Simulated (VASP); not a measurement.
# Electron bands of InP

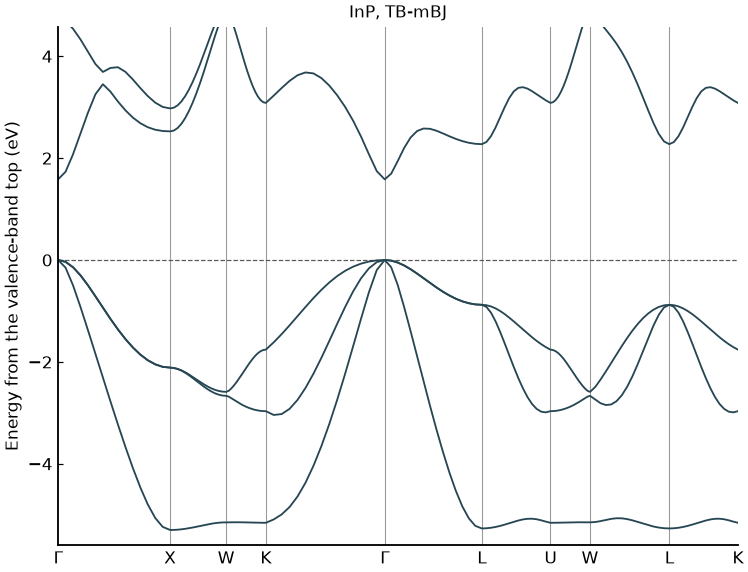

InP (space group F4̄3m, No. 216), a = 5.891 Å. The bands below were computed with TB-mBJ in VASP (7 × 7 × 7 k-points). Zero is the top of the valence band.

Both band edges lie at Γ on this path. The gap is 1.58 eV and direct on this path, to within 0.01 eV. The top valence bands (3 of them) reach down to −5.3 eV. The run leaves out spin–orbit coupling, which for In splits and shifts bands noticeably.

| point | highest filled (eV) | lowest empty (eV) | difference (eV) |
| --- | --- | --- | --- |
| Γ | 0.00 | 1.58 | 1.58 |
| X | −2.11 | 2.52 | 4.64 |
| W | −2.59 | 4.85 | 7.44 |
| K | −1.76 | 3.08 | 4.84 |
| L | −0.88 | 2.27 | 3.15 |
| U | −1.76 | 3.08 | 4.84 |

Some of these levels lie outside the frame of the plot.

Cost of the run (VASP, SCF and bands, TB-mBJ, InP, 2 atoms, k-mesh 7×7×7, cutoff 400 eV): 96 s of wall time on 2 MPI ranks of AMD EPYC 7R43 (Zen 3), shared host.
